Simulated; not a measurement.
# C₂H₅BO: one molecule under many settings, part 2 of 2

Gaussian basis; the settings change from run to run.

### 7 r2SCAN/def2-TZVP

Set apart from the defaults: unrestricted orbitals, atoms shaken by 0.08 Å, a point charge of 1.00 e beside it.

in.yaml reads:

```yaml
crystal:
  periodic: [false, false, false]
  atoms:
    - {symbol: B, position_ang: [0.314659, 1.250997, 0.080531]}
    - {symbol: C, position_ang: [-0.099786, -0.266920, 0.230006]}
    - {symbol: C, position_ang: [0.190010, -1.028080, -0.822321]}
    - {symbol: O, position_ang: [-0.455290, -0.830728, 1.245472]}
    - {symbol: H, position_ang: [0.605869, 1.705592, -0.690983]}
    - {symbol: H, position_ang: [0.180335, 1.966227, 1.142498]}
    - {symbol: H, position_ang: [-0.199506, -2.182676, -0.993912]}
    - {symbol: H, position_ang: [0.437051, -0.647450, -1.847452]}
    - {symbol: H, position_ang: [-0.623693, -0.098912, 1.959316]}
basis:
  gaussian: {orbitals: def2-TZVP, point_charges: [{charge: 1.00, position_ang: [3.111, 0.080, 0.685]}]}
magnetization: {spin_polarized: true, initial_magnetization: 0}
hamiltonian: {xc: {name: r2SCAN}}
output: {forces: true}
```

Launch:

```console
$ dft run in.yaml --threads 2 --pin off --events-out ev --progress --plain --max-ram 4352MiB
```

The program printed:

```text
Functional definition: r2SCAN
  name "r2SCAN"
  cite "Furness, Kaplan, Ning, Perdew & Sun, J. Phys. Chem. Lett. 11, 8208 (2020) doi:10.1021/acs.jpclett.0c02405"
  cite "Furness, Kaplan, Ning, Perdew & Sun, J. Phys. Chem. Lett. 11, 9248 (2020) doi:10.1021/acs.jpclett.0c03077"
  parent r2scan
  parameter k0 = 0.174
  parameter k1 = 0.065
  parameter a1 = 4.9479
  exchange = r2scan_x(k0 = k0, k1 = k1, a1 = a1)
  correlation = r2scan_c
900 factors; their error is unknown
mean field evaluation 1: about -4865.4365 eV, gradient 4.4e1 eV
mean field evaluation 2: about -4841.4738 eV, gradient 7.6e1 eV
mean field evaluation 4: about -4874.1708 eV, gradient 7.4e0 eV
mean field evaluation 8: about -4874.4957 eV, gradient 9.3e-2 eV
mean field evaluation 16: about -4874.4809 eV, gradient 5.5e-4 eV
mean field -4874.48086083 eV, -179.1338675936 hartree, gradient 2.4e-5 eV, S^2 0.000000; 1 other end points of the search recorded, 0 dependent functions left out
the calculation of the forces begins
reference -4874.48087524 eV, -179.1338681234 hartree; 15, 15 occupied and 139, 139 virtual orbitals, 900 factors
Total energy: -4874.48087524 eV, -179.1338681234 hartree
Atom 0 at     0.314659     1.250997     0.080531 Å, force    -4.508140    -4.969014    11.352280 eV/Å
Atom 1 at    -0.099786    -0.266920     0.230006 Å, force     3.670393     4.625388    -5.518350 eV/Å
Atom 2 at     0.190010    -1.028080    -0.822321 Å, force    -0.730163    -3.915405    -5.045896 eV/Å
Atom 3 at    -0.455290    -0.830728     1.245472 Å, force    -3.350862    -0.710560     9.117423 eV/Å
Atom 4 at     0.605869     1.705592    -0.690983 Å, force     3.789923     5.103719    -9.868349 eV/Å
Atom 5 at     0.180335     1.966227     1.142498 Å, force     0.313418    -0.936876    -1.025191 eV/Å
Atom 6 at    -0.199506    -2.182676    -0.993912 Å, force     1.245982     2.761380     1.175125 eV/Å
Atom 7 at     0.437051    -0.647450    -1.847452 Å, force    -0.005397     0.199216     1.357330 eV/Å
Atom 8 at    -0.623693    -0.098912     1.959316 Å, force     0.155654    -2.119731    -1.318140 eV/Å
Dipole moment:    -0.603691    -0.020709    -0.011316 e Å
```

Run time: 26 s. Hardware: 2 threads of Intel Xeon at 2.50GHz, shared host.

Largest force 13.187 eV/Å, dipole 2.90 D, ⟨S²⟩ 0.000.

### 8 r2SCAN0/def2-SVP

Options: high accuracy, the search for lower states set to light.

in.yaml reads:

```yaml
crystal:
  periodic: [false, false, false]
  atoms:
    - {symbol: B, position_ang: [0.224646, 1.242845, 0.118693]}
    - {symbol: C, position_ang: [-0.088509, -0.258122, 0.152678]}
    - {symbol: C, position_ang: [0.095792, -1.008664, -0.946987]}
    - {symbol: O, position_ang: [-0.555475, -0.862804, 1.284103]}
    - {symbol: H, position_ang: [0.630784, 1.737971, -0.887241]}
    - {symbol: H, position_ang: [0.062310, 1.916862, 1.098874]}
    - {symbol: H, position_ang: [-0.114138, -2.073459, -0.961230]}
    - {symbol: H, position_ang: [0.464759, -0.542711, -1.849236]}
    - {symbol: H, position_ang: [-0.631668, -0.198220, 1.973245]}
basis:
  gaussian: {orbitals: def2-SVP}
hamiltonian: {xc: {name: r2SCAN0}}
accuracy: high
scf: {lower_state_search: light}
```

Same command.

The program printed:

```text
Functional definition: r2SCAN0
  name "r2SCAN0"
  cite "Bursch, Neugebauer, Ehlert & Grimme, J. Chem. Phys. 156, 134105 (2022) doi:10.1063/5.0086040"
  cite "Furness, Kaplan, Ning, Perdew & Sun, J. Phys. Chem. Lett. 11, 8208 (2020) doi:10.1021/acs.jpclett.0c02405"
  cite "Furness, Kaplan, Ning, Perdew & Sun, J. Phys. Chem. Lett. 11, 9248 (2020) doi:10.1021/acs.jpclett.0c03077"
  parent r2scan
  parameter a = 0.25
  parameter k0 = 0.174
  parameter k1 = 0.065
  parameter a1 = 4.9479
  exchange = (1 - a)*r2scan_x(k0 = k0, k1 = k1, a1 = a1) + a*exact_x
  correlation = r2scan_c
1952 factors; integrals over basis functions are off by at most 3.3e-9 eV
mean field evaluation 1: about -4866.7749 eV, gradient 3.9e1 eV
mean field evaluation 2: about -4866.3126 eV, gradient 4.2e1 eV
mean field evaluation 4: about -4870.2940 eV, gradient 2.4e0 eV
mean field evaluation 8: about -4870.3078 eV, gradient 5.7e-2 eV
mean field evaluation 16: about -4870.3078 eV, gradient 1.9e-6 eV
mean field -4870.30776076 eV, -178.9805089947 hartree, gradient 3.5e-8 eV, S^2 0.000000; 0 other end points of the search recorded, 0 dependent functions left out
reference -4870.30776131 eV, -178.9805090151 hartree; 15, 15 occupied and 66, 66 virtual orbitals, 1952 factors
Total energy: -4870.30776131 eV, -178.9805090151 hartree
```

Run time: 17 s. Hardware: 2 threads of Intel Xeon at 2.50GHz, shared host.

### 9 B3LYP5/def2-SVP

This run has atoms shaken by 0.08 Å.

in.yaml reads:

```yaml
crystal:
  periodic: [false, false, false]
  atoms:
    - {symbol: B, position_ang: [0.182957, 1.196184, 0.000597]}
    - {symbol: C, position_ang: [0.017916, -0.144405, 0.294649]}
    - {symbol: C, position_ang: [0.100871, -1.002358, -0.925495]}
    - {symbol: O, position_ang: [-0.551070, -0.794809, 1.272715]}
    - {symbol: H, position_ang: [0.823194, 1.810757, -0.780224]}
    - {symbol: H, position_ang: [0.108567, 1.971191, 1.085598]}
    - {symbol: H, position_ang: [-0.060684, -2.042178, -0.954834]}
    - {symbol: H, position_ang: [0.529377, -0.606783, -1.899456]}
    - {symbol: H, position_ang: [-0.684053, 0.002190, 1.975173]}
basis:
  gaussian: {orbitals: def2-SVP}
hamiltonian: {xc: {name: B3LYP5}}
output: {forces: true}
```

The command is unchanged.

The program printed:

```text
Functional definition: B3LYP5
  name "B3LYP5"
  cite "Stephens, Devlin, Chabalowski & Frisch, J. Phys. Chem. 98, 11623 (1994) doi:10.1021/j100096a001"
  cite "Becke, Phys. Rev. A 38, 3098 (1988) doi:10.1103/PhysRevA.38.3098"
  cite "Lee, Yang & Parr, Phys. Rev. B 37, 785 (1988) doi:10.1103/PhysRevB.37.785"
  cite "Vosko, Wilk & Nusair, Can. J. Phys. 58, 1200 (1980) doi:10.1139/p80-159"
  parameter a0 = 0.2
  parameter ax = 0.72
  parameter ac = 0.81
  exchange = (1 - a0 - ax)*slater_x + ax*b88_x + a0*exact_x
  correlation = (1 - ac)*vwn5_c + ac*lyp_c
824 factors; integrals over basis functions are off by at most 1.5e-3 eV
mean field evaluation 1: about -4864.7307 eV, gradient 4.2e1 eV
mean field evaluation 2: about -4862.9956 eV, gradient 5.3e1 eV
mean field evaluation 4: about -4869.1508 eV, gradient 2.4e0 eV
mean field evaluation 8: about -4869.1600 eV, gradient 1.0e-1 eV
mean field -4869.16007120 eV, -178.9383321813 hartree, gradient 1.5e-5 eV, S^2 0.000000; 0 other end points of the search recorded, 0 dependent functions left out
the calculation of the forces begins
reference -4869.16029786 eV, -178.9383405108 hartree; 15, 15 occupied and 66, 66 virtual orbitals, 824 factors
Total energy: -4869.16029786 eV, -178.9383405108 hartree
Atom 0 at     0.182957     1.196184     0.000597 Å, force     1.777547     7.099656     2.740028 eV/Å
Atom 1 at     0.017916    -0.144405     0.294649 Å, force    -0.764338    -8.666971    -6.772669 eV/Å
Atom 2 at     0.100871    -1.002358    -0.925495 Å, force     1.638442     4.258965     1.353503 eV/Å
Atom 3 at    -0.551070    -0.794809     1.272715 Å, force    -0.863728     3.084120     4.989682 eV/Å
Atom 4 at     0.823194     1.810757    -0.780224 Å, force    -0.177562    -0.318513    -1.075712 eV/Å
Atom 5 at     0.108567     1.971191     1.085598 Å, force    -0.594196    -0.788566    -1.294105 eV/Å
Atom 6 at    -0.060684    -2.042178    -0.954834 Å, force    -0.731302    -1.676653     0.355549 eV/Å
Atom 7 at     0.529377    -0.606783    -1.899456 Å, force    -0.439527    -0.103685     1.294181 eV/Å
Atom 8 at    -0.684053     0.002190     1.975173 Å, force     0.154665    -2.888353    -1.590455 eV/Å
Dipole moment:    -0.064195    -0.130213    -0.022585 e Å
```

Run time: 8 s. Hardware: 2 threads of Intel Xeon at 2.50GHz, shared host.

Largest force 11.026 eV/Å, dipole 0.71 D.

### 10 rPW86-PBE/def2-TZVP

This run has atoms shaken by 0.08 Å, a point charge of 2.00 e beside it.

in.yaml reads:

```yaml
crystal:
  periodic: [false, false, false]
  atoms:
    - {symbol: B, position_ang: [0.041066, 1.339799, 0.129173]}
    - {symbol: C, position_ang: [-0.129962, -0.270909, -0.012552]}
    - {symbol: C, position_ang: [0.285664, -0.888648, -0.819975]}
    - {symbol: O, position_ang: [-0.715743, -0.706192, 1.332736]}
    - {symbol: H, position_ang: [0.599217, 1.826398, -0.891063]}
    - {symbol: H, position_ang: [0.113369, 1.900027, 1.182933]}
    - {symbol: H, position_ang: [-0.167627, -2.006711, -1.077350]}
    - {symbol: H, position_ang: [0.371316, -0.677021, -2.064963]}
    - {symbol: H, position_ang: [-0.485783, -0.264711, 1.968021]}
basis:
  gaussian: {orbitals: def2-TZVP, point_charges: [{charge: 2.00, position_ang: [3.172, 0.476, 0.506]}]}
hamiltonian: {xc: {name: rPW86-PBE}}
```

The command is unchanged.

The program printed:

```text
Functional definition: rPW86-PBE
  name "rPW86-PBE"
  cite "Murray, Lee & Langreth, J. Chem. Theory Comput. 5, 2754 (2009) doi:10.1021/ct900365q"
  cite "Perdew, Burke & Ernzerhof, Phys. Rev. Lett. 77, 3865 (1996) doi:10.1103/PhysRevLett.77.3865"
  parent pbe
  exchange = rpw86_x
  correlation = pbe_c
900 factors; their error is unknown
mean field evaluation 1: about -4868.2761 eV, gradient 8.8e1 eV
mean field evaluation 2: about -4730.6388 eV, gradient 2.1e2 eV
mean field evaluation 4: about -4885.1262 eV, gradient 1.3e1 eV
mean field evaluation 8: about -4885.1262 eV, gradient 1.3e1 eV
mean field evaluation 16: about -4886.1869 eV, gradient 2.0e-3 eV
mean field -4886.18692135 eV, -179.5640573833 hartree, gradient 1.6e-5 eV, S^2 0.000000; 2 other end points of the search recorded, 0 dependent functions left out
reference -4886.18703405 eV, -179.5640615249 hartree; 15, 15 occupied and 139, 139 virtual orbitals, 900 factors
Total energy: -4886.18703405 eV, -179.5640615249 hartree
```

Wall time 29 s (2 threads of Intel Xeon at 2.50GHz, shared host).

### 11 The runs in one table

| level | charge | multiplicity | geometry | functions | energy (eV) | time |
| --- | --- | --- | --- | --- | --- | --- |
| B97M-V/def2-SVP | 0 | 1 | relaxed | 81 | -4873.240 | 11 s |
| SVWN5/6-31G | 0 | 1 | relaxed | 46 | -4833.150 | 9 s |
| RPBE/def2-TZVP | -1 | 2 | shaken | 154 | -4878.243 | 14 s |
| PBEsol/6-31G | 0 | 1 | relaxed | 46 | -4849.837 | 3.6 s |
| PBE-QIDH/def2-mTZVP | 0 | 1 | relaxed | 96 | -4871.051 | 11 s |
| r2SCAN/def2-TZVP | 0 | 1 | shaken, point charge | 154 | -4874.481 | 26 s |
| r2SCAN0/def2-SVP | 0 | 1 | relaxed | 81 | -4870.308 | 17 s |
| B3LYP5/def2-SVP | 0 | 1 | shaken | 81 | -4869.160 | 8 s |
| rPW86-PBE/def2-TZVP | 0 | 1 | shaken, point charge | 154 | -4886.187 | 29 s |

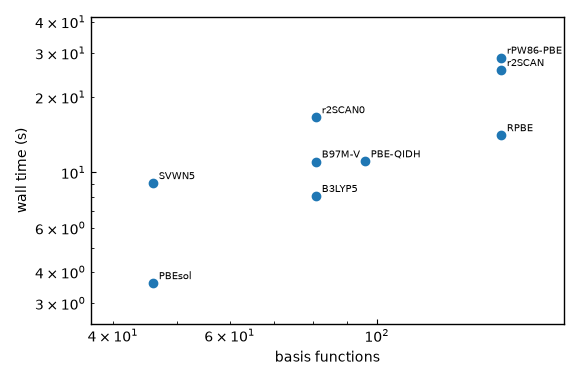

Wall time against the number of basis functions (shared host).

### 12 What came out

What follows sums up all 2 parts.

| quantity | value |
| --- | --- |
| runs | 9 |
| quickest | PBEsol/6-31G, 3.6 s |
| slowest | rPW86-PBE/def2-TZVP, 29 s |
| spread of total energies, same state and geometry | 40.1 eV |
| dipole, same state and geometry | 0.40 to 0.56 D |

rPW86-PBE/def2-TZVP took 8 times as long as PBEsol/6-31G. The jobs differ in tasks and options as well as level. The totals spread over 40 eV; they can't be compared across methods or bases. At the PBE0-D4/def2-TZVP geometry and in the same state, runs without warnings or point charges leave forces up to 1.39 eV/Å (SVWN5/6-31G), against 11.0 eV/Å where the atoms were moved.
